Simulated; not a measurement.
## Single-point calculation, with input and output: Rb2YTlI6

- system: Rb2YTlI6 (Fm-3m, 10 atoms in the cell)
- method: DFT LDA, scalar-relativistic, plane waves, PAW, no spin polarisation

The structure derives from a Materials Project entry. Figures and captions count atoms from 1; the log counts them from 0 in places.

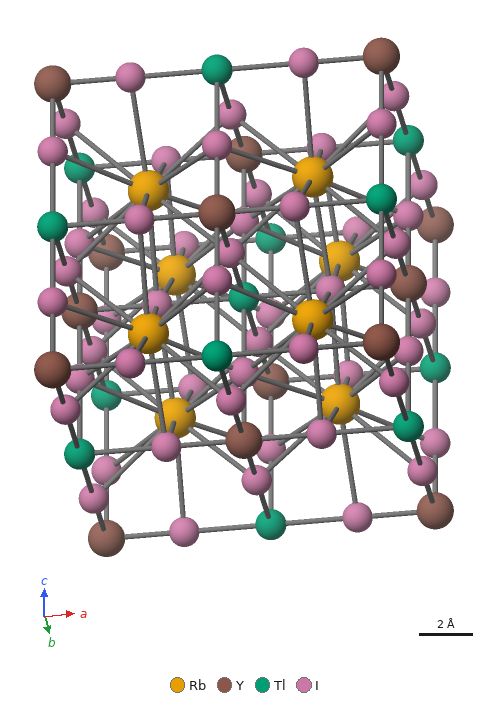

*The structure as given in the input (ball-and-stick view of the cell 4 times as large as that of the calculation, set on its symmetry axes, seen at an oblique angle). An atom can appear more than once, as a periodic image.*

Near neighbours in the periodic cell (some may lie outside the picture): Rb has 12 I at 4.53 Å; Y has 6 I at 3.03 Å; Tl has 6 I at 3.37 Å; I has 4 Rb at 4.53 Å, 1 Tl at 3.37 Å and 1 Y at 3.03 Å.

**Key numbers**

```csv
quantity,value
outcome,converged
space group (tolerance 0.01 Å),Fm-3m (225)
electrons treated,144
free energy,−65380.3468 eV
Fermi energy,3.704 eV
gap on the k-point mesh,2.94 eV
pressure,−1.74 GPa
largest force (length of the vector),0.132 eV/Å
hardware,"2 threads of Intel Xeon @ 2.50GHz (Skylake/Cascade Lake), 189 GiB of memory available, shared host"
wall time,92 s (CPU time 3 min)
peak memory,1 GiB
```

**Remarks**

Spin–orbit coupling is left out, which matters for Tl.

**Input**
```yaml
crystal:
  lattice:
    - [0.0, 6.401003, 6.401003]
    - [6.401003, 0.0, 6.401003]
    - [6.401003, 6.401003, 0.0]
  atoms:
    - { symbol: Rb, position: [0.75, 0.75, 0.75] }
    - { symbol: Rb, position: [0.25, 0.25, 0.25] }
    - { symbol: "Y", position: [0.0, 0.0, 0.0] }
    - { symbol: Tl, position: [0.5, 0.5, 0.5] }
    - { symbol: I, position: [0.76361, 0.23639, 0.23639] }
    - { symbol: I, position: [0.23639, 0.23639, 0.76361] }
    - { symbol: I, position: [0.23639, 0.76361, 0.76361] }
    - { symbol: I, position: [0.23639, 0.76361, 0.23639] }
    - { symbol: I, position: [0.76361, 0.23639, 0.76361] }
    - { symbol: I, position: [0.76361, 0.76361, 0.23639] }
basis:
  ecutwfc: 420
  fft_grid_basis: typed
kpoints:
  mp_grid: { grid: [4, 4, 4] }
hamiltonian:
  xc: lda
  pseudopotentials: { kind: paw }
scf:
  occupations: { method: gaussian, width: 0.05 }
output:
  forces: true
  stress: true
  eigenvalues: true
  bader: true
  write_density: true
  volumetric_format: npy
```

Launched with:
```bash
dft run input.yaml --threads 2 --pin off --max-ram 4096MiB --backend cpu --events-out ev --progress --plain --runs-dir out
```

**What the program printed**
```
Engine: dft, x86_64-unknown-linux-gnu
Pseudopotentials: kind: paw
Pseudopotential: Rb, paw, valence charge 9, recommended cutoff 420 eV (normal), Rb.paw
Pseudopotential: Y, paw, valence charge 11, recommended cutoff 420 eV (normal), Y.paw
Pseudopotential: Tl, paw, valence charge 13, recommended cutoff 420 eV (normal), Tl.paw
Pseudopotential: I, paw, valence charge 17, recommended cutoff 420 eV (normal), I.paw
Functional definition: SPW92
  exchange = slater_x
  correlation = pw_c
Crystal: 10 atoms, lattice volume = 524.535 Å³
Basis set: ecut = 420 eV, 10177 PW (Γ)
Bands: 87, of which v1, the nominal top of the filled ones, is band 72 counted from 1 (71 counted from 0)
Symmetry: 48 space group operations
Space group: Fm-3m (ITA 225), of the structure as read, at distance tolerance 8.1e-5 Å
k-points: 8 of 64
Non-local potential: Rb, projectors of the file, l = 0: 3, l = 1: 2, l = 2: 2
Non-local potential: Y, projectors of the file, l = 0: 3, l = 1: 2, l = 2: 2, l = 3: 1
Non-local potential: Tl, projectors of the file, l = 0: 2, l = 1: 2, l = 2: 2, l = 3: 1
Non-local potential: I, projectors of the file, l = 0: 2, l = 1: 2, l = 2: 2, l = 3: 2
PAW form: soft (Blöchl's): semilocal exchange-correlation on the pseudo side does not see the compensation charge
PAW frozen core: Rb, regenerated for the run's functional, and the local potential with it (the file was generated under x = pbe(κ = 0.804, μ = 0.2195149727645171), c = pbe(β = 0.06672455060314922))
PAW frozen core: Y, regenerated for the run's functional, and the local potential with it (the file was generated under x = pbe(κ = 0.804, μ = 0.2195149727645171), c = pbe(β = 0.06672455060314922))
PAW frozen core: Tl, regenerated for the run's functional, and the local potential with it (the file was generated under x = pbe(κ = 0.804, μ = 0.2195149727645171), c = pbe(β = 0.06672455060314922))
PAW frozen core: I, regenerated for the run's functional, and the local potential with it (the file was generated under x = pbe(κ = 0.804, μ = 0.2195149727645171), c = pbe(β = 0.06672455060314922))
PAW one-centre angular grid: Rb, 110 points (default); XC on 64 Gauss nodes
PAW one-centre angular grid: Y, 590 points (default); XC on 64 Gauss nodes
PAW one-centre angular grid: Tl, 590 points (default); XC on 64 Gauss nodes
PAW one-centre angular grid: I, 590 points (default); XC on 64 Gauss nodes
Initial density: superposition of atomic densities (neutral atoms: chi_scale 0, normalization atom), corrected by the library's trained network
Initial wavefunctions: pseudopotential atomic-orbital guess
Functional: x = slater, c = lda
SCF iter   1: F=—  HF=-65380.360706 eV  |F-HF|=—  |Δ(HF+E_count)|=         —  Δρ=3.72e-3  dr2=4.81e-2  ethr=1.77e-3  ⟨swp⟩=8.2  Hψ=3187  notcnv=0  defer=6
preconditioner: auto → Resta (q_TF=auto, 2.199 Å⁻¹)  ε∞=2.8  [insulator: Δε(μ)=2.895 eV  Ē_g=10.281 eV  σ=0.050 eV  W_gap=1.00  n_scr=112 (ndim 8)  ℏωp=13.8 eV  f_vac=0.243  D(μ)=0.00/eV (n_scr^D=0)  ε∞_Penn≈2.8]
SCF iter   2: F=—  HF=-65380.348470 eV  |F-HF|=—  |Δ(HF+E_count)|=   1.22e-2  Δρ=2.07e-3  dr2=1.25e-2  ethr=3.34e-5  ⟨swp⟩=2.1  Hψ=1041  notcnv=0  defer=37
SCF iter   3: F=—  HF=-65380.347452 eV  |F-HF|=—  |Δ(HF+E_count)|=   1.02e-3  Δρ=3.81e-4  dr2=9.18e-4  ethr=8.67e-6  ⟨swp⟩=2.0  Hψ=1202  notcnv=0  defer=11
automatic band count: iteration 3 solves 83 bands in place of 87: the levels show a gap, and the empty bands left out lie too high to hold charge; the band table lists the bands solved (type scf.n_extra_bands for more)
SCF iter   4: F=—  HF=-65380.347154 eV  |F-HF|=—  |Δ(HF+E_count)|=   2.98e-4  Δρ=1.17e-4  dr2=1.13e-4  ethr=6.37e-7  ⟨swp⟩=2.0  Hψ=1213  notcnv=0  defer=11
SCF iter   5: F=—  HF=-65380.347192 eV  |F-HF|=—  |Δ(HF+E_count)|=   3.86e-5  Δρ=4.09e-5  dr2=1.92e-5  ethr=7.85e-8  ⟨swp⟩=2.0  Hψ=1213  notcnv=0  defer=11
SCF iter   6: F=—  HF=-65380.346778 eV  |F-HF|=—  |Δ(HF+E_count)|=   4.14e-4  Δρ=1.56e-5  dr2=3.70e-6  ethr=1.33e-8  ⟨swp⟩=2.0  Hψ=1213  notcnv=0  defer=11
SCF iter   7: F=—  HF=-65380.346778 eV  |F-HF|=—  |Δ(HF+E_count)|=   1.54e-7  Δρ=5.03e-6  dr2=3.14e-7  ethr=2.57e-9  ⟨swp⟩=3.0  Hψ=1299  notcnv=0  defer=11
SCF iter   8: F=-65380.346779 eV  HF=-65380.346779 eV  |F-HF|=6.74e-9  |Δ(HF+E_count)|=   7.56e-8  Δρ=1.32e-6  dr2=2.39e-8  ethr=6.94e-11  ⟨swp⟩=12.2  Hψ=2862  notcnv=0
SCF 1 converged in 8 iterations: F = -65380.346779 eV  dr2 = 2.39e-8
  greatest PAW one-centre occupation: 1.000 electrons in one spin orbital (limit 2), on the I atom at site 8 (counted from 0), in its partial waves of l = 2
```

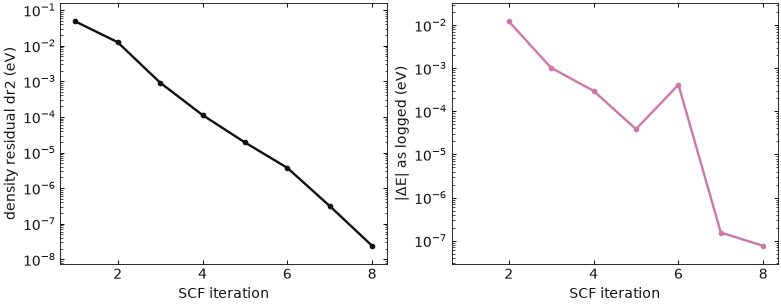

*Convergence of the self-consistent field: density residual dr2 and size of the energy change against the SCF iteration.*

The residual falls at every step.

```
SCF converged after 8 iterations
Free energy (F): -65380.346779 eV
Harris-Foulkes:  -65380.346779 eV  (|F-HF|=6.74e-9)
Internal energy: -65380.346779 eV  (E = F + TS)
E sigma→0 (E₀):  -65380.346779 eV
Fermi energy:    3.703623 eV
--- Per-component energies (eV) ---
  E_band       = -2996.196640
  E_kinetic    = 2154.491389
  E_local      = -18346.413639  (includes V_loc(G=0)·N_el)
  E_nonlocal   = 216.751060
  E_hartree    = 8645.127359
  E_xc         = -1419.070162
  E_vxc        = -1381.634488  (∫ρ·V_xc dr)
  E_paw        = -45599.149265  (= ΣΔE_a)
  E_vpaw       = -2929.658363  (= ΣTr[D̂ρ^β])
  E_aug_tail   = 0.000416  (compensation charges beyond the density's cutoff)
  E_ewald      = -11037.501770
  E_core_change = 5.417834  (= ΣΔE_core)
  E_smearing   = -0.000000  (= −TS)
  E_closure    = 0.000000  (closes the sum)
  Σ components = -65380.346779   (vs F -65380.346779, Δ=0.00e0)
--- Forces (eV/Å), atoms counted from 1 ---
  atom   1  Rb     0.00000000    -0.00000000    -0.00000000
  atom   2  Rb     0.00000000    -0.00000000    -0.00000000
  atom   3  Y      0.00000000     0.00000000    -0.00000000
  atom   4  Tl     0.00000000     0.00000000     0.00000000
  atom   5  I     -0.13204581    -0.00000000    -0.00000000
  atom   6  I     -0.00000000     0.00000000    -0.13204581
  atom   7  I      0.13204581     0.00000000     0.00000000
  atom   8  I      0.00000000    -0.13204581     0.00000000
  atom   9  I     -0.00000000     0.13204581     0.00000000
  atom  10  I     -0.00000000    -0.00000000     0.13204581
  max |Σ_I F_I| component: 2.10e-18 eV/Å
--- Stress (GPa, compression-positive) ---
       -1.743238      -0.000000       0.000000
       -0.000000      -1.743238      -0.000000
        0.000000      -0.000000      -1.743238
  P = ⅓ Tr σ = -1.7432 GPa (-17.432 kbar)
--- Band table (eV; the first three rows and the last of 8) ---
  k-point 0: bands = ["-41.0541", "-41.0519", "-41.0519", "-41.0519", "-41.0517", "-41.0517", "-41.0279", "-41.0279", "-41.0279", "-41.0277", "-41.0277", "-41.0277", "-41.0276", "-41.0276", "-41.0276", "-41.0274", "-41.0274", "-41.0274", "-40.9759", "-40.9759", "-40.9759", "-40.9759", "-40.9758", "-40.9758", "-40.9754", "-40.9754", "-40.9753", "-40.9753", "-40.9753", "-40.9752", "-39.7171", "-24.1446", "-24.1446", "-19.7404", "-19.7404", "-19.7404", "-9.0725", "-8.7604", "-8.7604", "-8.7336", "-8.7336", "-8.7336", "-8.1786", "-8.1786", "-8.1786", "-8.1755", "-8.1755", "-8.1755", "-7.4502", "-7.4502", "-7.4502", "-7.4226", "-7.4226", "-2.6383", "0.2346", "0.2346", "0.2346", "0.5467", "0.5467", "0.5467", "0.8490", "0.8490", "0.9014", "1.6465", "1.6465", "1.6465", "1.8268", "1.8268", "1.8268", "2.1973", "2.1973", "2.1973", "5.3042", "5.4171", "5.4171", "5.4171", "6.0693", "6.1939", "6.1939", "6.1939", "7.1902", "7.1902", "7.4807"]
  k-point 1: bands = ["-41.0541", "-41.0519", "-41.0519", "-41.0519", "-41.0517", "-41.0517", "-41.0279", "-41.0279", "-41.0279", "-41.0277", "-41.0277", "-41.0277", "-41.0276", "-41.0276", "-41.0276", "-41.0274", "-41.0274", "-41.0274", "-40.9759", "-40.9759", "-40.9759", "-40.9759", "-40.9758", "-40.9758", "-40.9754", "-40.9754", "-40.9753", "-40.9753", "-40.9753", "-40.9752", "-39.7171", "-24.1446", "-24.1446", "-19.7404", "-19.7404", "-19.7404", "-9.0404", "-8.7798", "-8.7614", "-8.7614", "-8.7353", "-8.7353", "-8.1765", "-8.1765", "-8.1745", "-8.1745", "-8.1723", "-8.1718", "-7.4503", "-7.4502", "-7.4502", "-7.4223", "-7.4223", "-2.5384", "-0.1766", "0.2633", "0.2633", "0.5844", "0.6294", "0.6294", "0.8539", "0.8539", "0.9919", "1.5165", "1.5165", "1.7062", "1.8499", "1.8499", "1.9965", "2.0635", "2.0635", "2.1206", "5.3032", "5.4914", "5.4914", "5.7369", "6.0705", "6.0705", "6.2054", "6.3554", "7.4519", "7.4519", "7.8255"]
  k-point 2: bands = ["-41.0540", "-41.0519", "-41.0519", "-41.0519", "-41.0517", "-41.0517", "-41.0279", "-41.0279", "-41.0279", "-41.0277", "-41.0277", "-41.0277", "-41.0276", "-41.0276", "-41.0276", "-41.0275", "-41.0275", "-41.0275", "-40.9759", "-40.9759", "-40.9759", "-40.9759", "-40.9758", "-40.9758", "-40.9754", "-40.9754", "-40.9753", "-40.9753", "-40.9753", "-40.9752", "-39.7171", "-24.1446", "-24.1446", "-19.7404", "-19.7404", "-19.7404", "-8.9918", "-8.8419", "-8.7624", "-8.7624", "-8.7370", "-8.7370", "-8.1742", "-8.1742", "-8.1738", "-8.1738", "-8.1677", "-8.1669", "-7.4503", "-7.4502", "-7.4502", "-7.4221", "-7.4221", "-2.4222", "-0.4799", "0.2909", "0.2909", "0.6646", "0.7796", "0.7796", "0.8248", "0.8248", "0.8761", "1.3599", "1.3599", "1.8026", "1.8930", "1.8930", "1.9137", "1.9137", "2.0074", "2.2334", "5.1738", "5.5146", "5.5146", "6.0188", "6.0188", "6.2466", "6.4683", "6.5011", "7.6700", "7.9850", "7.9850"]
  k-point 7: bands = ["-41.0540", "-41.0519", "-41.0519", "-41.0519", "-41.0517", "-41.0517", "-41.0279", "-41.0279", "-41.0278", "-41.0277", "-41.0277", "-41.0277", "-41.0276", "-41.0276", "-41.0276", "-41.0275", "-41.0275", "-41.0275", "-40.9759", "-40.9759", "-40.9759", "-40.9759", "-40.9758", "-40.9758", "-40.9754", "-40.9754", "-40.9753", "-40.9753", "-40.9753", "-40.9752", "-39.7171", "-24.1446", "-24.1446", "-19.7404", "-19.7404", "-19.7404", "-9.0012", "-8.8429", "-8.7604", "-8.7439", "-8.7423", "-8.7423", "-8.1747", "-8.1746", "-8.1707", "-8.1707", "-8.1653", "-8.1638", "-7.4503", "-7.4503", "-7.4502", "-7.4360", "-7.4222", "-2.4367", "-0.2581", "0.4773", "0.4773", "0.5378", "0.6379", "0.6379", "0.8255", "0.9266", "1.2896", "1.2896", "1.3803", "1.5083", "1.5683", "1.5683", "1.6822", "1.9833", "1.9833", "2.0568", "5.5761", "5.5761", "5.8212", "5.8707", "6.9073", "6.9073", "6.9665", "6.9665", "7.4079", "7.4246", "7.7378"]
--- Bader charges: 10 sites ---
  site symbol  charge [e]  shift [e]
     0     Rb      0.8988     0.0000
     1     Rb      0.8988     0.0000
     2      Y      1.8274     0.0000
     3     Tl      0.5310     0.0000
     4      I     -0.6927     0.0000
     5      I     -0.6927     0.0000
     6      I     -0.6927     0.0000
     7      I     -0.6927     0.0000
     8      I     -0.6927     0.0000
     9      I     -0.6927     0.0000
  estimated error of the sums over rays = 3.9e-4 e
```

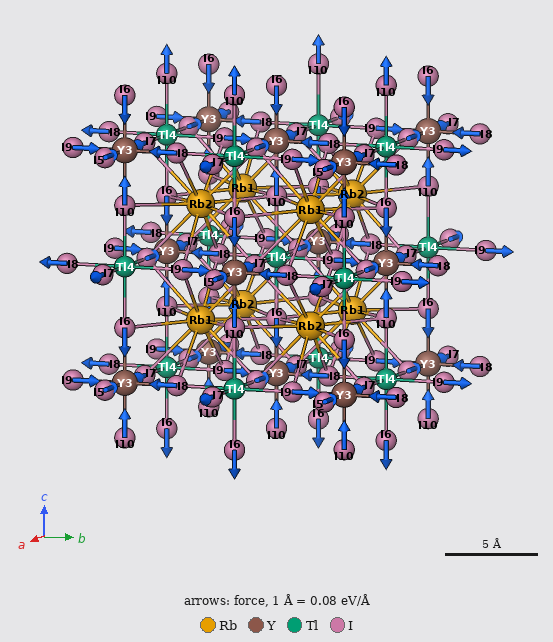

*Forces on the atoms as blue arrows (ball-and-stick view of the cell 4 times as large as that of the calculation, set on its symmetry axes, seen slightly off an axis; bonded neighbours outside the cell are drawn too; atoms are numbered from 1 in the order of the input).*

The largest act on all 6 I atoms (0.13 eV/Å). The geometry is not a stationary point of this energy.
